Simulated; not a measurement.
**SiGeH₅ (doublet): correlated methods under varied settings at a displaced geometry (v2)**

Aim: run SiGeH₅ (doublet) at one geometry under a spread of methods and options, and see what each costs and gives.

The runs use an electronic-structure code, Gaussian basis; the settings change from run to run.

21 further runs of the same task are left out: 9 that didn't finish, 12 set aside as unsound or not needed. Runs told in other sessions of the task aren't counted.

## (1) The geometry

The geometry is a PBE0/def2-TZVP stationary point (not a proven minimum) with its atoms shifted at random (size 0.100 Å). No spin-orbit coupling is included. The filled d shell of Ge may be among the frozen orbitals whatever the setting's name suggests.

7 atoms, charge 0, spin multiplicity 2.

Atoms are counted from 1 here; the program's logs count them from 0.

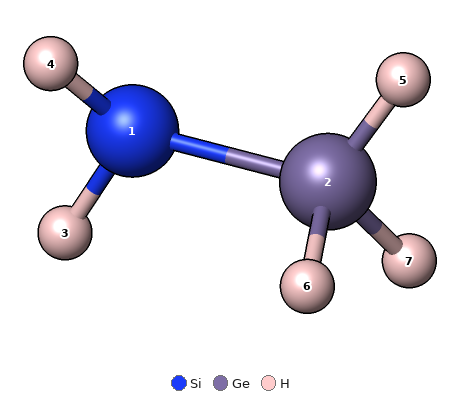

The structure; silicon blue, germanium purple, hydrogen pink; atoms are numbered from 1 in the order of the file.

Coordinates:

```xyz
7
charge 0, multiplicity 2
Si    0.03445   -0.00205    1.69233
Ge   -0.03265    0.00632   -0.66580
H     0.54082   -1.24296    2.31439
H     0.62393    1.13548    2.33260
H    -0.68713    1.14850   -1.30364
H     1.60748   -0.08024   -1.26160
H    -0.69168   -1.35894   -1.25461
```

## (2) MRCISD+Q(relaxed)(9,7)/STO-3G

in.yaml reads:

```yaml
crystal:
  periodic: [false, false, false]
  atoms:
    - {symbol: Si, position_ang: [0.034448, -0.002055, 1.692333]}
    - {symbol: Ge, position_ang: [-0.032654, 0.006319, -0.665800]}
    - {symbol: H, position_ang: [0.540820, -1.242959, 2.314388]}
    - {symbol: H, position_ang: [0.623928, 1.135480, 2.332602]}
    - {symbol: H, position_ang: [-0.687133, 1.148497, -1.303635]}
    - {symbol: H, position_ang: [1.607479, -0.080244, -1.261600]}
    - {symbol: H, position_ang: [-0.691679, -1.358939, -1.254609]}
basis:
  gaussian: {orbitals: STO-3G}
magnetization: {spin_polarized: false, initial_magnetization: 1}
correlation: {method: fic_mrcisd_q_relaxed, electrons: outside_noble_gas, active_space: {window: {electrons: 9, orbitals: 7}}}
```

Started as:

```bash
dft run in.yaml --threads 1 --pin off --events-out ev --progress --plain --max-ram 2393MiB
```

The log of the run, shortened:

```text
Functional definition: HF
  name "HF"
  cite "Fock, Z. Phys. 61, 126 (1930) doi:10.1007/BF01340294"
  parent pbe
[...]
336 factors; integrals over basis functions are off by at most 3.2e-5 eV
[...]
mean field -63680.01173338 eV, -2340.1972673393 hartree, gradient 4.7e-6 eV, S^2 0.750000; 0 other end points of the search recorded, 0 dependent functions left out
reference -63680.01173338 eV, -2340.1972673393 hartree; 26, 25 occupied and 6, 7 virtual orbitals, 336 factors
state -63681.12501936 eV, -2340.2381798446 hartree
contracted CI cycle   1: correlation -0.00000000 eV, -0.0000000000 hartree, residual 7.93e0 eV
contracted CI cycle   2: correlation -1.67187158 eV, -0.0614401474 hartree, residual 1.60e0 eV
contracted CI cycle   3: correlation -1.73864991 eV, -0.0638942056 hartree, residual 3.93e-1 eV
contracted CI cycle   4: correlation -1.74266103 eV, -0.0640416115 hartree, residual 1.35e-1 eV
contracted CI cycle   5: correlation -1.74315612 eV, -0.0640598058 hartree, residual 4.37e-2 eV
contracted CI cycle   6: correlation -1.74320573 eV, -0.0640616290 hartree, residual 1.39e-2 eV
contracted CI cycle   7: correlation -1.74321083 eV, -0.0640618166 hartree, residual 4.67e-3 eV
contracted CI cycle   8: correlation -1.74321148 eV, -0.0640618401 hartree, residual 1.64e-3 eV
state -63681.12501936 eV, -2340.2381798446 hartree; corrected -63682.95850660 eV, -2340.3055592580 hartree
state -63680.91215031 eV, -2340.2303570512 hartree
[...]
contracted CI cycle   6: correlation -1.94192624 eV, -0.0713644730 hartree, residual 1.06e-2 eV
contracted CI cycle   7: correlation -1.94192904 eV, -0.0713645758 hartree, residual 3.62e-3 eV
contracted CI cycle   8: correlation -1.94192937 eV, -0.0713645881 hartree, residual 1.13e-3 eV
state -63680.91215031 eV, -2340.2303570512 hartree; corrected -63682.96409738 eV, -2340.3057647155 hartree
state -63680.91215031 eV, -2340.2303570512 hartree; corrected -63682.96409738 eV, -2340.3057647155 hartree
state -63681.09834023 eV, -2340.2371994047 hartree
contracted CI cycle   1: correlation 0.00000000 eV, 0.0000000000 hartree, residual 7.87e0 eV
contracted CI cycle   2: correlation -1.70515228 eV, -0.0626631906 hartree, residual 1.44e0 eV
contracted CI cycle   3: correlation -1.75868821 eV, -0.0646305996 hartree, residual 3.76e-1 eV
contracted CI cycle   4: correlation -1.76242349 eV, -0.0647678688 hartree, residual 1.39e-1 eV
contracted CI cycle   5: correlation -1.76293550 eV, -0.0647866846 hartree, residual 4.41e-2 eV
contracted CI cycle   6: correlation -1.76298299 eV, -0.0647884300 hartree, residual 1.32e-2 eV
contracted CI cycle   7: correlation -1.76298743 eV, -0.0647885930 hartree, residual 4.21e-3 eV
contracted CI cycle   8: correlation -1.76298792 eV, -0.0647886109 hartree, residual 1.41e-3 eV
state -63681.09834023 eV, -2340.2371994047 hartree; corrected -63682.95534378 eV, -2340.3054430264 hartree
state -63680.91215031 eV, -2340.2303570512 hartree; corrected -63682.96409738 eV, -2340.3057647155 hartree
WARN: the results are in doubt because another end's mean lies 0.213 eV lower, and its corrected mean 0.006 eV higher
Total energy: -63682.96409738 eV, -2340.3057647155 hartree
In doubt: another end's mean lies 0.213 eV lower, and its corrected mean 0.006 eV higher
```

Run time: 8 s. Hardware: 1 thread of AMD EPYC 7B13, shared host.

From the report: 735 determinants; active occupations 2.00, 2.00, 1.98, 1.96, 1.00, 0.04, 0.02. The program marks this result as in doubt; its last lines say why.

## (3) CCSDT(Q) on ROHF/STO-3G

in.yaml, as its differences from that of step 2:

```diff
@@ -13,2 +13,3 @@
 magnetization: {spin_polarized: false, initial_magnetization: 1}
-correlation: {method: fic_mrcisd_q_relaxed, electrons: outside_noble_gas, active_space: {window: {electrons: 9, orbitals: 7}}}
+correlation: {method: ccsdt_q, electrons: outside_noble_gas, diis_vectors: 12}
+accuracy: high
```

Same command.

The log of the run, shortened:

```text
Functional definition: HF
  name "HF"
  cite "Fock, Z. Phys. 61, 126 (1930) doi:10.1007/BF01340294"
  parent pbe
[...]
496 factors; integrals over basis functions are off by at most 6.6e-9 eV
[...]
mean field -63680.01200349 eV, -2340.1972772658 hartree, gradient 3.2e-8 eV, S^2 0.750000; 1 other end points of the search recorded, 0 dependent functions left out
[...]
19 core orbitals not correlated, not the lowest: weight in the atoms' cores, before any rotation towards them, 0.786 or more for the frozen orbitals, at most 0.201 for the correlated occupied ones
reference -63680.01200349 eV, -2340.1972772658 hartree; 7, 6 occupied and 6, 7 virtual orbitals, 496 factors
second order -1.87683210 eV of doubles, -0.01096392 eV of singles
cycle   1  -2.51692128 eV  change   -6.3e-1 eV  update   7.2e-2
[...]
cycle  23  -2.92953021 eV  change  -8.1e-10 eV  update  8.7e-10
perturbative correction -0.00069858 eV, -0.0000256723 hartree
Total energy: -63682.94223227 eV, -2340.3049611875 hartree
```

Wall time 1.6 s (1 thread of AMD EPYC 7B13, shared host).

From the report: correlation -2.9302 eV; T1 0.010; largest double amplitude 0.08.

## (4) MP2 on UHF/cc-pVDZ

in.yaml, as its differences from that of step 3:

```diff
@@ -11,5 +11,4 @@
 basis:
-  gaussian: {orbitals: STO-3G}
-magnetization: {spin_polarized: false, initial_magnetization: 1}
-correlation: {method: ccsdt_q, electrons: outside_noble_gas, diis_vectors: 12}
-accuracy: high
+  gaussian: {orbitals: cc-pVDZ}
+magnetization: {spin_polarized: true, initial_magnetization: 1}
+correlation: {method: mp2, electrons: outside_noble_gas}
```

Same command.

The log of the run:

```text
Functional definition: HF
  name "HF"
  cite "Fock, Z. Phys. 61, 126 (1930) doi:10.1007/BF01340294"
  parent pbe
  exchange = exact_x
  correlation = 0
724 factors; integrals over basis functions are off by at most 1.1e-3 eV
mean field evaluation 1: about -64411.3186 eV, gradient 8.8e0 eV
mean field evaluation 2: about -64411.3359 eV, gradient 8.8e0 eV
mean field evaluation 4: about -64412.3975 eV, gradient 8.3e-1 eV
mean field evaluation 8: about -64412.4109 eV, gradient 1.1e-3 eV
mean field -64412.41093427 eV, -2367.1124415343 hartree, gradient 3.4e-6 eV, S^2 0.760572; 0 other end points of the search recorded, 0 dependent functions left out
19 core orbitals not correlated: weight in the atoms' cores, before any rotation towards them, 0.999 or more for the frozen orbitals, at most 0.000 for the correlated occupied ones
reference -64412.41093427 eV, -2367.1124415343 hartree; 7, 6 occupied and 44, 45 virtual orbitals, 724 factors
second order -5.13965407 eV of doubles, -0.00000000 eV of singles
Total energy: -64417.55058835 eV, -2367.3013203377 hartree
```

Run time: 1.3 s. Hardware: 1 thread of AMD EPYC 7B13, shared host.

From the report: ⟨S²⟩ of the determinant 0.761 (pure doublet: 0.75).

## (5) CCSDT on UHF/6-31G

in.yaml, as its differences from that of step 4:

```diff
@@ -11,4 +11,7 @@
 basis:
-  gaussian: {orbitals: cc-pVDZ}
+  gaussian: {orbitals: 6-31G, fitting: {mean_field: def2-universal-jkfit}}
 magnetization: {spin_polarized: true, initial_magnetization: 1}
-correlation: {method: mp2, electrons: outside_noble_gas}
+hamiltonian: {pseudopotentials: {relativity: none}}
+correlation: {method: ccsdt, electrons: outside_noble_gas}
+scf: {lower_state_search: off}
+output: {forces: true}
```

Launched as before.

The log of the run, shortened:

```text
Functional definition: HF
  name "HF"
  cite "Fock, Z. Phys. 61, 126 (1930) doi:10.1007/BF01340294"
  parent pbe
[...]
484 factors; integrals over basis functions are off by at most 1.2e-1 eV
[...]
mean field -64402.25163348 eV, -2366.7390941164 hartree, gradient 2.7e-6 eV, S^2 0.761130; 0 other end points of the search recorded, 0 dependent functions left out
19 core orbitals not correlated: weight in the atoms' cores, before any rotation towards them, 0.998 or more for the frozen orbitals, at most 0.001 for the correlated occupied ones
reference -64402.25163348 eV, -2366.7390941164 hartree; 7, 6 occupied and 26, 27 virtual orbitals, 484 factors
second order -2.75614495 eV of doubles, -0.00000000 eV of singles
cycle   1  -3.41982215 eV  change   -6.6e-1 eV  update   7.4e-2
[...]
cycle  15  -3.84905365 eV  change    1.2e-6 eV  update   4.5e-7
[...]
Total energy: -64406.10068713 eV, -2366.8805442289 hartree
Atom 0 at     0.034448    -0.002055     1.692333 Å, force    -1.064752    -0.690942    -0.242642 eV/Å
Atom 1 at    -0.032654     0.006319    -0.665800 Å, force     2.322330    -2.378087    -0.924417 eV/Å
Atom 2 at     0.540820    -1.242959     2.314388 Å, force     0.236482    -0.648134     0.200160 eV/Å
Atom 3 at     0.623928     1.135480     2.332602 Å, force     0.684724     1.386941     0.660165 eV/Å
Atom 4 at    -0.687133     1.148497    -1.303635 Å, force    -0.823095     1.465295    -0.647570 eV/Å
Atom 5 at     1.607479    -0.080244    -1.261600 Å, force    -1.569605     0.185620     0.545571 eV/Å
Atom 6 at    -0.691679    -1.358939    -1.254609 Å, force     0.213917     0.679308     0.408732 eV/Å
Dipole moment:    -0.084830     0.085905     0.041830 e Å
Checks for a lower state left out: starts, cluster_reference, orbital_swaps, neighbouring_geometries, increment
```

Run time: 67 s. Hardware: 1 thread of AMD EPYC 7B13, shared host; peak memory 1.1 GiB.

From the report: ⟨S²⟩ of the determinant 0.761 (pure doublet: 0.75); correlation -3.8491 eV; T1 0.011; largest double amplitude 0.04.

## (6) All runs side by side

Where basis and cores are those of an earlier UCCSDT(Q)/cc-pVDZ run (-64419.0360 eV), and the records show the same count of frozen orbitals and kind of state, the miss against it is given; a blank cell means that this couldn't be shown. † marks a result that the program doubts.

| level | correlated | functions | energy (eV) | from UCCSDT(Q) (meV) | time |
| --- | --- | --- | --- | --- | --- |
| MRCISD+Q(relaxed)(9,7)/STO-3G † | outside noble gas | 32 | -63682.9641 |  | 8 s |
| CCSDT(Q) on ROHF/STO-3G | outside noble gas | 32 | -63682.9422 |  | 1.6 s |
| MP2 on UHF/cc-pVDZ | outside noble gas | 70 | -64417.5506 | 1485.4 | 1.3 s |
| CCSDT on UHF/6-31G | outside noble gas | 52 | -64406.1007 |  | 67 s |

## (7) Outcome

```
quantity                      value
    runs                          4
quickest  MP2 on UHF/cc-pVDZ, 1.3 s
 slowest   CCSDT on UHF/6-31G, 67 s
```

What this shows: Total energies in different bases, with other cores or another treatment of relativity can't be set against each other. «valence» and «outside noble gas» are the program's key words; the logs give how many orbitals each freezes, and for Ga to Kr the 3d shell needn't follow the word's plain sense. CCSDT on UHF/6-31G took 52 times as long as MP2 on UHF/cc-pVDZ; the jobs differ in more than the method.
